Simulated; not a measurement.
# LaB6 (CaB6 type): from the first guess to the electronic structure

Aim: bring LaB6 (CaB6 type) to zero pressure, then compute its bands, density of states and charges.

Program: an electronic-structure code. Level of theory: DFT r²SCAN, scalar-relativistic, plane waves, PAW (the target; the first runs use scalar-relativistic PBE). These are calculated values, not measurements.

1 further run of the same task is left out (it didn't finish).

**What was measured.**

From “Magnetostriction of AlFe2B2 in High Magnetic Fields”, 2020, arxiv:2008.00057, for a powder of LaB6 at 300 K: lattice constant a 4.157 ± 0.0001 Å.

The results are compared with them further down.

## Step 1: Starting point

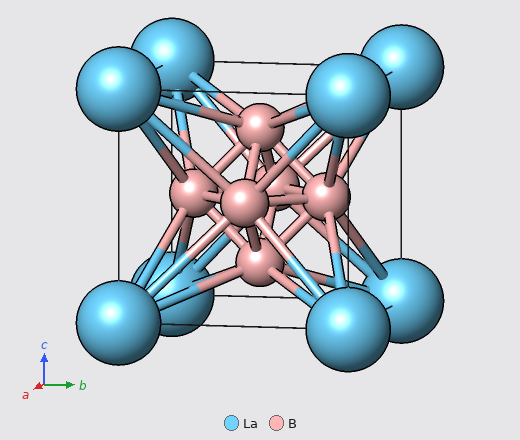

The starting structure, seen slightly off an axis (lanthanum blue, boron pink). Atoms on the faces are drawn again on the opposite ones.

Structure file:

```
CELL_PARAMETERS angstrom
4.17081 0.00000 0.00000
0.00000 4.17081 0.00000
0.00000 0.00000 4.17081
ATOMIC_POSITIONS crystal
La 0.00000 0.00000 0.00000
B 0.21170 0.50000 0.50000
B 0.78830 0.50000 0.50000
B 0.50000 0.50000 0.21170
B 0.50000 0.50000 0.78830
B 0.50000 0.21170 0.50000
B 0.50000 0.78830 0.50000
```

## Step 2: Relaxing cell and atoms (PBE, 6×6×6 mesh)

The input, input.yaml:

```yaml
crystal:
  lattice:
    - [4.1708057416, 0.0, 0.0]
    - [0.0, 4.1708057416, 0.0]
    - [0.0, 0.0, 4.1708057416]
  atoms:
    - { symbol: La, position: [0.0, 0.0, 0.0] }
    - { symbol: B, position: [0.2117, 0.5, 0.5] }
    - { symbol: B, position: [0.7883, 0.5, 0.5] }
    - { symbol: B, position: [0.5, 0.5, 0.2117] }
    - { symbol: B, position: [0.5, 0.5, 0.7883] }
    - { symbol: B, position: [0.5, 0.2117, 0.5] }
    - { symbol: B, position: [0.5, 0.7883, 0.5] }
basis:
  ecutwfc: 420
  ecutrho_ratio: 4
kpoints:
  mp_grid: { grid: [6, 6, 6] }
hamiltonian:
  xc: pbe
scf:
  occupations: { method: gaussian, width: 0.05 }
output:
  forces: true
  stress: true
  eigenvalues: true
relax:
  f_tol: 0.03
  max_steps: 60
  cell: { stress_tol: 0.3 }
```

Run with:

```sh
> dft run input.yaml --threads 4 --pin off --max-ram 8192MiB --backend cpu --events-out ev --progress --plain --runs-dir out
```

The log of the run:

```text
Warning: RAYON_NUM_THREADS=4 ignored (pool sized by the plan → 4); use --threads N
Engine: dft, aarch64-unknown-linux-gnu
Pseudopotentials: kind: paw
Pseudopotential: La, paw, valence charge 11, recommended cutoff 420 eV (normal), La.paw
Pseudopotential: B, paw, valence charge 3, recommended cutoff 420 eV (normal), B.paw
Functional definition: PBE
  parameter kappa = 0.804
  parameter beta = 0.06672455060314922
  exchange = pbe_x(kappa = kappa, mu = beta*pi^2/3)
  correlation = pbe_c(beta = beta)
Crystal: 7 atoms, lattice volume = 72.554 Å³
Basis set: ecut = 420 eV, 1365 PW (Γ), exchange–correlation on 60×60×60 points (8 copies of the dense FFT grid, shifted against one another)
Bands: 22, of which v1, the nominal top of the filled ones, is band 15 counted from 1 (14 counted from 0)
Symmetry: 48 space group operations
Space group: Pm-3m (ITA 221), of the structure as read, at distance tolerance 4.2e-5 Å
k-points: 20 of 216
Non-local potential: La, projectors of the file, l = 0: 3, l = 1: 2, l = 2: 2, l = 3: 3
Non-local potential: B, projectors of the file, l = 0: 2, l = 1: 2, l = 2: 1
PAW form: soft (Blöchl's): semilocal exchange-correlation on the pseudo side does not see the compensation charge
PAW one-centre angular grid: La, 590 points (default); XC on 64 Gauss nodes
PAW one-centre angular grid: B, 110 points (default); XC on 64 Gauss nodes
Initial density: superposition of atomic densities (neutral atoms: chi_scale 0, normalization atom), corrected by the library's trained network
Initial wavefunctions: pseudopotential atomic-orbital guess
Functional: x = pbe(κ = 0.804, μ = 0.2195149727645171), c = pbe(β = 0.06672455060314922)
SCF iter   1: F=—  HF=-7189.067589 eV  |F-HF|=—  |Δ(HF+E_count)|=         —  Δρ=4.68e-3  dr2=1.44e-2  ethr=1.77e-3  ⟨swp⟩=5.3  Hψ=2086  notcnv=0
preconditioner: auto → Resta (q_TF=auto, 2.342 Å⁻¹)  ε∞=5.5  [insulator: Δε(μ)=0.073 eV  Ē_g=10.630 eV  σ=0.050 eV  W_gap=0.69  n_scr=18 (ndim 8)  ℏωp=22.7 eV  f_vac=0.000  D(μ)=2.20/eV (n_scr^D=18)  ε∞_Penn≈5.5]
SCF iter   2: F=—  HF=-7189.064504 eV  |F-HF|=—  |Δ(HF+E_count)|=   3.08e-3  Δρ=2.00e-3  dr2=2.76e-3  ethr=4.98e-5  ⟨swp⟩=2.9  Hψ=985  notcnv=0  defer=27
SCF iter   3: F=—  HF=-7189.064221 eV  |F-HF|=—  |Δ(HF+E_count)|=   2.82e-4  Δρ=5.58e-4  dr2=2.42e-4  ethr=9.51e-6  ⟨swp⟩=2.6  Hψ=821  notcnv=0  defer=27
SCF iter   4: F=—  HF=-7189.064248 eV  |F-HF|=—  |Δ(HF+E_count)|=   2.63e-5  Δρ=1.07e-4  dr2=8.72e-6  ethr=8.35e-7  ⟨swp⟩=2.4  Hψ=608  notcnv=0  defer=27
SCF iter   5: F=—  HF=-7189.064269 eV  |F-HF|=—  |Δ(HF+E_count)|=   2.14e-5  Δρ=2.08e-5  dr2=3.38e-7  ethr=3.01e-8  ⟨swp⟩=2.3  Hψ=683  notcnv=0  defer=27
SCF iter   6: F=-7189.064269 eV  HF=-7189.064269 eV  |F-HF|=1.48e-9  |Δ(HF+E_count)|=   1.76e-7  Δρ=2.34e-6  dr2=2.89e-9  ethr=3.45e-10  ⟨swp⟩=9.2  Hψ=2069  notcnv=0
SCF 1 converged in 6 iterations: F = -7189.064269 eV  dr2 = 2.89e-9
relax step   1: F+E_penalty+E_count = -7189.06426928 eV  Δ(F+E_penalty+E_count) = +0.000e0 eV  max|allowed force component| = 2.902e0 eV/Å  Δτ_max = 0.0000 Å  P = +2.471 GPa  Ω = 72.554 Å³  (6 SCF iters, dr2 threshold 1.00e-7 eV, accepted)
Crystal: 7 atoms, lattice volume = 70.594 Å³
Basis set: ecut = 420 eV, 1357 PW (Γ), exchange–correlation on 60×60×60 points (8 copies of the dense FFT grid, shifted against one another)
Initial density: handed on by an earlier stage of this run
Initial wavefunctions: those handed on with the density
iter 1 solved again at ethr=2.69e-4 eV; its pass at ethr=3.10e-3 eV (dr2=7.79e-2 eV) is discarded
SCF iter   1: F=—  HF=-7189.409269 eV  |F-HF|=—  |Δ(HF+E_count)|=         —  Δρ=9.48e-3  dr2=7.82e-2  ethr=2.69e-4  ⟨swp⟩=1.0  Hψ=2689  notcnv=0
preconditioner: auto → Kerker (q_TF=auto, 2.352 Å⁻¹)  [metal: Δε(μ)=0.033 eV  Ē_g=10.633 eV  σ=0.050 eV  W_gap=0.35  n_scr=18 (ndim 8)  ℏωp=23.0 eV  f_vac=0.000  D(μ)=2.76/eV (n_scr^D=26)]
SCF iter   2: F=—  HF=-7189.388510 eV  |F-HF|=—  |Δ(HF+E_count)|=   2.08e-2  Δρ=5.14e-3  dr2=2.32e-2  ethr=2.69e-4  ⟨swp⟩=2.1  Hψ=546  notcnv=0
SCF iter   3: F=—  HF=-7189.379637 eV  |F-HF|=—  |Δ(HF+E_count)|=   8.87e-3  Δρ=3.23e-4  dr2=1.04e-4  ethr=8.01e-5  ⟨swp⟩=2.0  Hψ=674  notcnv=0
SCF iter   4: F=—  HF=-7189.379656 eV  |F-HF|=—  |Δ(HF+E_count)|=   1.83e-5  Δρ=8.34e-5  dr2=6.24e-6  ethr=3.57e-7  ⟨swp⟩=2.0  Hψ=674  notcnv=0
SCF iter   5: F=-7189.379656 eV  HF=-7189.379656 eV  |F-HF|=1.22e-7  |Δ(HF+E_count)|=   4.10e-7  Δρ=1.80e-5  dr2=2.21e-7  ethr=2.41e-9  ⟨swp⟩=7.5  Hψ=2262  notcnv=0
SCF 2 converged in 5 iterations: F = -7189.379656 eV  dr2 = 2.21e-7
relax step   2: F+E_penalty+E_count = -7189.37965628 eV  Δ(F+E_penalty+E_count) = -3.154e-1 eV  max|allowed force component| = 1.550e0 eV/Å  Δτ_max = 0.0265 Å  P = +4.592 GPa  Ω = 70.594 Å³  energy of the carried Pulay correction = +3.211e-3 eV  (5 SCF iters, dr2 threshold 7.00e-7 eV, accepted)
Crystal: 7 atoms, lattice volume = 71.574 Å³
iter 1 solved again at ethr=5.64e-4 eV; its pass at ethr=3.10e-3 eV (dr2=1.63e-1 eV) is discarded
SCF iter   1: F=—  HF=-7189.553933 eV  |F-HF|=—  |Δ(HF+E_count)|=         —  Δρ=1.06e-2  dr2=1.62e-1  ethr=5.64e-4  ⟨swp⟩=1.0  Hψ=2462  notcnv=0
preconditioner: auto → Resta (q_TF=auto, 2.347 Å⁻¹)  ε∞=5.8  [insulator: Δε(μ)=0.096 eV  Ē_g=10.395 eV  σ=0.050 eV  W_gap=0.72  n_scr=18 (ndim 8)  ℏωp=22.8 eV  f_vac=0.000  D(μ)=1.17/eV (n_scr^D=6)  ε∞_Penn≈5.8]
SCF iter   2: F=—  HF=-7189.509750 eV  |F-HF|=—  |Δ(HF+E_count)|=   4.42e-2  Δρ=4.48e-3  dr2=2.44e-2  ethr=5.58e-4  ⟨swp⟩=2.5  Hψ=751  notcnv=0
SCF iter   3: F=—  HF=-7189.501074 eV  |F-HF|=—  |Δ(HF+E_count)|=   8.68e-3  Δρ=4.87e-4  dr2=1.84e-4  ethr=8.41e-5  ⟨swp⟩=2.2  Hψ=802  notcnv=0
SCF iter   4: F=—  HF=-7189.501039 eV  |F-HF|=—  |Δ(HF+E_count)|=   3.58e-5  Δρ=1.40e-4  dr2=8.08e-6  ethr=6.36e-7  ⟨swp⟩=2.1  Hψ=795  notcnv=0  defer=2
SCF iter   5: F=-7189.501038 eV  HF=-7189.501038 eV  |F-HF|=3.26e-8  |Δ(HF+E_count)|=   2.75e-7  Δρ=1.49e-5  dr2=1.13e-7  ethr=2.41e-9  ⟨swp⟩=7.2  Hψ=2255  notcnv=0
SCF 3 converged in 5 iterations: F = -7189.501038 eV  dr2 = 1.13e-7
relax step   3: F+E_penalty+E_count = -7189.50103839 eV  Δ(F+E_penalty+E_count) = -1.214e-1 eV  max|allowed force component| = 5.606e-2 eV/Å  Δτ_max = 0.0245 Å  P = +0.349 GPa  Ω = 71.574 Å³  energy of the carried Pulay correction = +1.596e-3 eV  (5 SCF iters, dr2 threshold 7.00e-7 eV, accepted)
Crystal: 7 atoms, lattice volume = 71.801 Å³
iter 1 solved again at ethr=1.08e-6 eV; its pass at ethr=3.10e-3 eV (dr2=3.12e-4 eV) is discarded
SCF iter   1: F=—  HF=-7189.501056 eV  |F-HF|=—  |Δ(HF+E_count)|=         —  Δρ=5.91e-4  dr2=3.18e-4  ethr=1.08e-6  ⟨swp⟩=1.5  Hψ=2278  notcnv=0
preconditioner: auto → Resta (q_TF=auto, 2.346 Å⁻¹)  ε∞=5.7  [insulator: Δε(μ)=0.076 eV  Ē_g=10.504 eV  σ=0.050 eV  W_gap=0.65  n_scr=18 (ndim 8)  ℏωp=22.8 eV  f_vac=0.000  D(μ)=1.44/eV (n_scr^D=6)  ε∞_Penn≈5.7]
SCF iter   2: F=—  HF=-7189.500969 eV  |F-HF|=—  |Δ(HF+E_count)|=   8.70e-5  Δρ=2.78e-4  dr2=6.21e-5  ethr=1.08e-6  ⟨swp⟩=2.2  Hψ=597  notcnv=0
SCF iter   3: F=—  HF=-7189.500966 eV  |F-HF|=—  |Δ(HF+E_count)|=   3.04e-6  Δρ=3.88e-5  dr2=1.60e-6  ethr=2.14e-7  ⟨swp⟩=2.1  Hψ=612  notcnv=0
SCF iter   4: F=-7189.500966 eV  HF=-7189.500966 eV  |F-HF|=2.95e-8  |Δ(HF+E_count)|=   2.94e-7  Δρ=1.15e-5  dr2=1.01e-7  ethr=1.05e-9  ⟨swp⟩=6.2  Hψ=2138  notcnv=0
SCF 4 converged in 4 iterations: F = -7189.500966 eV  dr2 = 1.01e-7
relax step   4: F+E_penalty+E_count = -7189.50096574 eV  Δ(F+E_penalty+E_count) = +7.265e-5 eV  max|allowed force component| = 1.173e-2 eV/Å  Δτ_max = 0.0013 Å  P = -0.159 GPa  Ω = 71.801 Å³  energy of the carried Pulay correction = +1.223e-3 eV  (4 SCF iters, dr2 threshold 3.04e-7 eV, accepted)
Initial wavefunctions: pseudopotential atomic-orbital guess (no wavefunctions were taken with the density)
iter 1 solved again at ethr=5.23e-8 eV; its pass at ethr=3.10e-3 eV (dr2=1.52e-5 eV) is discarded
SCF iter   1: F=—  HF=-7189.499700 eV  |F-HF|=—  |Δ(HF+E_count)|=         —  Δρ=3.49e-5  dr2=2.05e-7  ethr=5.23e-8  ⟨swp⟩=3.8  Hψ=3401  notcnv=0
preconditioner: auto → Resta (q_TF=auto, 2.346 Å⁻¹)  ε∞=5.7  [insulator: Δε(μ)=0.075 eV  Ē_g=10.513 eV  σ=0.050 eV  W_gap=0.64  n_scr=18 (ndim 8)  ℏωp=22.8 eV  f_vac=0.000  D(μ)=1.46/eV (n_scr^D=6)  ε∞_Penn≈5.7]
SCF iter   2: F=—  HF=-7189.499720 eV  |F-HF|=—  |Δ(HF+E_count)|=   1.95e-5  Δρ=1.92e-5  dr2=6.81e-8  ethr=7.06e-10  ⟨swp⟩=2.2  Hψ=688  notcnv=0
SCF iter   3: F=-7189.499720 eV  HF=-7189.499720 eV  |F-HF|=1.07e-9  |Δ(HF+E_count)|=   1.56e-7  Δρ=1.62e-6  dr2=1.72e-9  ethr=8.69e-12  ⟨swp⟩=5.2  Hψ=2112  notcnv=0
SCF 5 converged in 3 iterations: F = -7189.499720 eV  dr2 = 1.72e-9
relax step   5: F+E_penalty+E_count = -7189.49971966 eV  Δ(F+E_penalty+E_count) = +1.246e-3 eV  max|allowed force component| = 1.208e-2 eV/Å  Δτ_max = 0.0000 Å  P = -0.192 GPa  Ω = 71.801 Å³  stress off target by 1.92e-1 GPa  SCF on the basis re-selected at this cell (its energy is not comparable with the rows above)  (3 SCF iters)
basis re-selected at this cell: Δ(F+E_penalty+E_count) = +1.246e-3 eV, ΔP = -0.033 GPa vs the last step (what re-selecting the basis moved, of the pressure what is left beyond the Pulay correction that the steps carried, after the strain that the cell walked since its last selection, with what the two solves' SCF thresholds leave and, on support functions, any second-order correction that the steps lacked; it is no measure of the basis error at this ecutwfc). This SCF's stress stands 1.92e-1 GPa from its target on what of the cell is left free (relax.cell.stress_tol is 3.00e-1 GPa) and its largest allowed force component is 1.21e-2 eV/Å (relax.f_tol is 3.00e-2 eV/Å): within both
SCF converged after 3 iterations
Free energy (F): -7189.499720 eV
Harris-Foulkes:  -7189.499720 eV  (|F-HF|=1.07e-9)
Internal energy: -7189.497899 eV  (E = F + TS)
E sigma→0 (E₀):  -7189.498809 eV
Entropy (-TS):   -0.001821 eV (-0.260 meV/atom)
Fermi energy:    12.133988 eV
--- Per-component energies (eV) ---
  E_band       = 47.950765
  E_kinetic    = 492.213540
  E_local      = -387.830196  (includes V_loc(G=0)·N_el)
  E_nonlocal   = 166.112333
  E_hartree    = 119.654012
  E_xc         = -335.032463
  E_vxc        = -380.233314  (∫ρ·V_xc dr)
  E_paw        = -5889.830113  (= ΣΔE_a)
  E_vpaw       = -81.619733  (= ΣTr[D̂ρ^β])
  E_aug_tail   = -0.000017  (compensation charges beyond the density's cutoff)
  E_ewald      = -1354.784994
  E_smearing   = -0.001821  (= −TS)
  E_closure    = 0.000000  (closes the sum)
  Σ components = -7189.499720   (vs F -7189.499720, Δ=0.00e0)
--- Forces (eV/Å), atoms counted from 1 ---
  atom   1  La     0.00000000    -0.00000000    -0.00000000
  atom   2  B     -0.01207926     0.00000000    -0.00000000
  atom   3  B      0.01207926    -0.00000000     0.00000000
  atom   4  B     -0.00000000     0.00000000    -0.01207926
  atom   5  B      0.00000000    -0.00000000     0.01207926
  atom   6  B      0.00000000    -0.01207926    -0.00000000
  atom   7  B     -0.00000000     0.01207926    -0.00000000
  max |Σ_I F_I| component: 1.97e-17 eV/Å
--- Stress (GPa, compression-positive) ---
       -0.192021       0.000000      -0.000000
        0.000000      -0.192021       0.000000
       -0.000000       0.000000      -0.192021
  P = ⅓ Tr σ = -0.1920 GPa (-1.920 kbar)
--- Band table (eV; the first three rows and the last of 20) ---
  k-point 0: bands = ["-20.9333", "-4.6651", "-4.6651", "-4.6651", "-3.4067", "4.2176", "4.5836", "4.5836", "4.5836", "5.1565", "5.1565", "10.2577", "10.2577", "10.2577", "12.3154", "12.3154", "12.3154", "13.6243", "13.6243", "13.8939", "14.0660", "14.0660"]
  k-point 1: bands = ["-20.9273", "-4.9212", "-4.6451", "-4.6451", "-3.1316", "3.0579", "4.5691", "4.5691", "4.7895", "5.2634", "6.4999", "9.6207", "9.6207", "10.3428", "11.3063", "13.0048", "13.0048", "13.6563", "13.9315", "14.0004", "14.0987", "14.0987"]
  k-point 2: bands = ["-20.9151", "-5.2918", "-4.6044", "-4.6044", "-2.6847", "1.9478", "4.5297", "4.5297", "5.1420", "5.5117", "8.1364", "8.9107", "8.9107", "10.1330", "10.5305", "13.5700", "13.5700", "13.6153", "14.0774", "14.1239", "14.1722", "14.1722"]
  k-point 19: bands = ["-20.8630", "-4.9439", "-4.9439", "-4.9439", "-2.5544", "2.0980", "2.0980", "2.0980", "7.4139", "7.4139", "7.4139", "9.7214", "9.7214", "9.7214", "13.5418", "13.8181", "13.8181", "13.8181", "13.8337", "13.8337", "13.8337", "16.4606"]
--- Relaxed structure (4 steps of the walk, 4 accepted, 1 SCFs on fresh bases) ---
  F+E_penalty+E_count = -7189.49971966 eV   max|allowed force component| = 1.208e-2 eV/Å   (the final SCF, on the basis selected at the relaxed cell)
  cell:  # Å, volume = 71.8012 Å³
    - [4.156335626434433, -1.0913603018194335e-33, 5.135813185032629e-34]
    - [-7.0617431294198645e-34, 4.156335626434433, 0.0]
    - [7.703719777548943e-34, 0.0, 4.156335626434433]
  atoms:
    - { symbol: La, position: [-5.124734337837782e-19, -4.753376777124913e-19, -2.376688388562456e-19] }
    - { symbol: B, position: [0.19978113610050244, 0.5, 0.5] }
    - { symbol: B, position: [0.8002188638994978, 0.5, 0.5] }
    - { symbol: B, position: [0.5, 0.5, 0.19978113610050244] }
    - { symbol: B, position: [0.5, 0.5, 0.8002188638994978] }
    - { symbol: B, position: [0.5, 0.19978113610050244, 0.5] }
    - { symbol: B, position: [0.5, 0.8002188638994978, 0.5] }
```

It took 3.1 s on 4 threads of Arm Neoverse V2, shared host; peak memory 0.4 GiB.

Step by step:

```
step  energy from step 1 (meV/atom)  largest force component (eV/Å)  pressure (GPa)  volume (Å³/atom)
   1                            0.0                           2.902            2.47            10.365
   2                          -45.1                           1.550            4.59            10.085
   3                          -62.4                           0.056            0.35            10.225
   4                          -62.4                           0.012           -0.16            10.257
   5                          -62.2                           0.012           -0.19            10.257
```

Step 1 is the start. Step 5 repeats the geometry before it on a plane-wave basis chosen anew for the final cell, which shifts the energy by +0.2 meV/atom. The run keeps the 48 symmetry operations that it found, so it can't reach a distortion that breaks them.

Result: volume 10.257 Å³/atom, pressure -0.19 GPa, no gap.

## Step 3: First run at r²SCAN

The input, input.yaml:

```yaml
crystal:
  lattice:
    - [4.1563356264, 0.0, 0.0]
    - [0.0, 4.1563356264, 0.0]
    - [0.0, 0.0, 4.1563356264]
  atoms:
    - { symbol: La, position: [0.0, 0.0, 0.0] }
    - { symbol: B, position: [0.1997811361, 0.5, 0.5] }
    - { symbol: B, position: [0.8002188639, 0.5, 0.5] }
    - { symbol: B, position: [0.5, 0.5, 0.1997811361] }
    - { symbol: B, position: [0.5, 0.5, 0.8002188639] }
    - { symbol: B, position: [0.5, 0.1997811361, 0.5] }
    - { symbol: B, position: [0.5, 0.8002188639, 0.5] }
basis:
  ecutwfc: 500
  ecutrho_ratio: 4
kpoints:
  mp_grid: { grid: [8, 8, 8] }
hamiltonian:
  xc: r2scan
scf:
  occupations: { method: gaussian, width: 0.05 }
output:
  forces: true
  stress: true
  eigenvalues: true
relax:
  f_tol: 0.02
  max_steps: 40
```

Run with:

```sh
> dft run input.yaml --threads 4 --pin off --max-ram 8192MiB --backend cpu --events-out ev --progress --plain --runs-dir out
```

The log of the run, shortened:

```text
Warning: output.stress: scf.convergence.dr2_threshold = 1e-7 eV (the SCF's general default) is looser than the 7e-10 eV advised for a printed stress (1e-10 eV for each atom of the cell: 7). What an SCF threshold leaves in a stress goes as its square root, and in the free energy as the [...]
Warning: RAYON_NUM_THREADS=4 ignored (pool sized by the plan → 4); use --threads N
[...]
[... 1 set-up line as earlier in the session ...]
Pseudopotential: La, paw, valence charge 11, recommended cutoff 500 eV (meta_gga), La.paw
Pseudopotential: B, paw, valence charge 3, recommended cutoff 500 eV (meta_gga), B.paw
Functional definition: r2SCAN
[...]
Crystal: 7 atoms, lattice volume = 71.801 Å³
Basis set: ecut = 500 eV, 1839 PW (Γ), exchange–correlation on 128×128×128 points (64 copies of the dense FFT grid, shifted against one another)
Bands: 22, of which v1, the nominal top of the filled ones, is band 15 counted from 1 (14 counted from 0)
[... 2 set-up lines as earlier in the session ...]
[...]
  atom   3  B      0.00029926    -0.00000000     0.00000000
  atom   4  B     -0.00000000     0.00000000    -0.00029926
  atom   5  B     -0.00000000     0.00000000     0.00029926
  atom   6  B     -0.00000000    -0.00029926    -0.00000000
  atom   7  B      0.00000000     0.00029926     0.00000000
[...]
--- Stress (GPa, compression-positive) ---
       -0.519548      -0.000000       0.000000
        0.000000      -0.519548       0.000000
        0.000000       0.000000      -0.519548
  P = ⅓ Tr σ = -0.5195 GPa (-5.195 kbar)
--- Band table (eV; the first three rows and the last of 35) ---
[... band rows left out ...]
[...]
--- Relaxed structure (3 steps of the walk, 3 accepted, 0 SCFs on fresh bases) ---
  F+E_penalty+E_count = -7208.40272811 eV   max|allowed force component| = 1.993e-4 eV/Å
  atoms:
    - { symbol: La, position: [-1.1179512813425487e-20, -1.4906017084567382e-20, -7.453008542283635e-21] }
    - { symbol: B, position: [0.20010178283188765, 0.5, 0.5] }
    - { symbol: B, position: [0.7998982171681124, 0.5, 0.5] }
    - { symbol: B, position: [0.5, 0.5, 0.20010178283188765] }
    - { symbol: B, position: [0.5, 0.5, 0.7998982171681124] }
    - { symbol: B, position: [0.5, 0.20010178283188765, 0.5] }
    - { symbol: B, position: [0.5, 0.7998982171681124, 0.5] }
```

Run time: 6.4 s. Hardware: 4 threads of Arm Neoverse V2, shared host; peak memory 0.56 GiB.

How the relaxation went:

```
step  energy from step 1 (meV/atom)  largest force component (eV/Å)
   1                            0.0                           0.083
   2                            0.0                           0.045
   3                            0.0                           0.000
```

Step 1 is the start.

Result: volume 10.257 Å³/atom, pressure -0.52 GPa, a metal on this mesh.

(Part 1 of 2 ends here.)
